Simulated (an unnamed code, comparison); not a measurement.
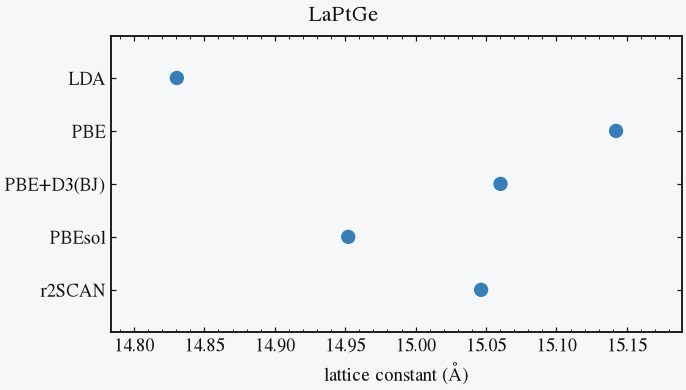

The plot gives the lattice constant c (I4_1md, standard setting) of LaPtGe, space group I4_1md (No. 109) by several levels of theory; the measured value is left out.

Computed with the unnamed code: density functional and related methods for the ideal system with static nuclei, beside a published experiment.

measurement temperature 300 K.

The measurement: powder XRD, Rietveld refinement; arc-melted polycrystal, trace Pt3Ge impurity.

Settings: LDA: 420 eV, k mesh 12×12×12, own relaxed cell; PBE: 420 eV, k mesh 12×12×12, own relaxed cell; PBE+D3(BJ): 420 eV, k mesh 12×12×12, own relaxed cell; PBEsol: 420 eV, k mesh 12×12×12, own relaxed cell; r2SCAN: 500 eV, k mesh 12×12×12, own relaxed cell.

Q: Where does the measured value lie?

A: The measured value is 14.9654 ± 0.0001 Å. Nearest: PBEsol. From nearest to farthest: PBEsol 14.95 (−0.1 %); r2SCAN 15.05 (+0.5 %); PBE+D3(BJ) 15.06 (+0.6 %); LDA 14.83 (−0.9 %); PBE 15.14 (+1.2 %) (values in Å). The measurement lies within the span of the levels: LDA falls short and PBE overshoots, the usual pattern of over- and underbinding.

Note: about the measurement: small Pt3Ge impurity peak in the pattern; room-temperature value; about the measurement and the calculation: same lattice constant of the same tetragonal phase; measured at 300 K, computed with static nuclei; runs made as convergence tests (coarser mesh, lower cutoff, thinner slab) are left out here.

Notes kept with the whole set of runs made for this paper; some concern runs or levels that aren't shown here:
- Warning in the output of PBE, cutoff lowered to 240 eV probe on 6×6×6, PBE, cutoff lowered to 240 eV relax on 12×12×12: Warning: basis.ecutwfc = 240 eV is below the records' recommended 420 eV, and the density's cutoff is lower with it unless basis.ecutrho_ratio is high enough to keep the records' density cutoff: compare with a run at a higher cutoff
- Cells, moduli and phonons were computed without spin-orbit coupling.
- The levels marked 'coarse k mesh' or 'cutoff lowered' are unconverged on purpose, to show what the saving costs.
- The runs used are flagged as follows: more bands were taken in during the run (PBE, coarse k mesh tightm on 6×6×6); the cutoff lies below the one recommended for the datasets (PBE, cutoff lowered to 240 eV probe on 6×6×6, PBE, cutoff lowered to 240 eV relax on 12×12×12).
- The levels differ in their occupations: smearing of 0.15 eV for PBE, coarse k mesh; smearing of 0.1 eV for PBE, cutoff lowered to 240 eV, LDA, PBE, PBE+D3(BJ), PBEsol, r2SCAN.

Wall times with 6 atoms in the input, where recorded: PBE single point (3 runs), 11 to 32 s each on 1 to 4 threads; r2SCAN single point, 15 s on 4 threads; PBE cell relaxation (4 runs), 78 s to 29 min each on 1 to 4 threads; r2SCAN cell relaxation, 6.6 min on 4 threads; PBEsol cell relaxation, 9.6 min on 4 threads; PBE+D3(BJ) cell relaxation, 11 min on 4 threads; LDA cell relaxation, 13 min on 4 threads. They ran on various AMD EPYC, Arm Neoverse and Intel Xeon processors. Launch command of the longest: `dft run input.yaml --threads 1 --pin off --max-ram 2560MiB --backend cpu --events-out ev --progress --plain --runs-dir out`. This isn't a like-for-like benchmark. The hosts were shared with other jobs. The unnamed code was a development build.
